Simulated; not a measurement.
## Be (P6_3/mmc, 2 atoms in the cell): energy less the reference against strain, fitted and tested on a withheld row

System: Be (P6_3/mmc, 2 atoms in the cell), 2 Be in the cell. From the study “Be (P6_3/mmc, 2 atoms in the cell): modes against biaxial strain in the (0001) plane, that of a and b”.

Method: DFT PBEsol, scalar-relativistic, plane waves, PAW; PAW set soft_1. Settings shared by all rows: cutoff 420 eV. The PAW files were made for PBE; the program adapts parts of them to the functional of the run, but their partial waves stay those of PBE, an approximation that was not tested in this session. Only the zone centre was solved, so an instability at another wavevector cannot show here.

Stress is positive in compression; energies are extrapolated to zero smearing, and E0 is that at rest; the edges not held and the atoms are relaxed in each cell; all runs use 24×24×12 k points and Methfessel-Paxton smearing of 0.2 eV.

Results; the value marked ? is withheld:

```tsv
strain (%)	energy less the reference (meV/atom)
-4	29.57
-3	16.25
-2	7.06
-1	1.73
0	0.00
1	1.59
2	?
3	13.78
4	23.92
```

Q: Fit the rows given and predict the energy less the reference at strain = 2 %.

**Law.** Counted from rest, the energy starts with the square of the strain, and a cubic term holds the first anharmonic part. In symbols, E = c2 x² + c3 x³, x in %, with energy less the reference in meV/atom.

**Fit.** Least squares on 7 rows gives c2 = 1.6709 and c3 = -0.044405.

```tsv
strain (%)	computed	fit	computed − fit
-4	29.57	29.576	-0.006
-3	16.25	16.237	0.013
-2	7.06	7.039	0.021
-1	1.73	1.715	0.015
1	1.59	1.626	-0.036
3	13.78	13.839	-0.059
4	23.92	23.892	0.028
```

The cubic term is negative, so stretching costs less than compression of the same size.

**Prediction.** At strain = 2 % the law predicts 6.328 meV/atom. The computed value is 6.25 meV/atom, 0.078 below the prediction. The row lies between fitted rows, so this is an interpolation. The miss is 2.6 times the rms residual of the fit, 0.030.

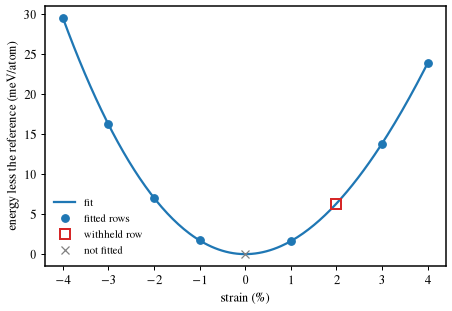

The rows, the fitted law and the withheld row.

Measured cost of this study's runs, whether or not they are used above (PBEsol, Be, 2 atoms, cutoff 420 eV), all on 4 threads of Arm Neoverse V1, shared host:

| run | k-mesh | runs | wall time |
| --- | --- | --- | --- |
| cell relaxation | 21×21×12 | 1 | 4.5 s |
| cell relaxation | 24×24×12 | 9 | 3.6 to 3.9 s each |
| DFPT phonons | 24×24×12 | 9 | 6 to 6.7 s each |

[Logs are printed without paths, hosts, clocks, repeated set-up lines and the standing remarks that a program may print on its own settings, such as how far it seeks lower states.]

[Hosts, paths, dates, database ids (printed as entryN), source tags and the programs' standing remarks are cut or masked in the printed files.]
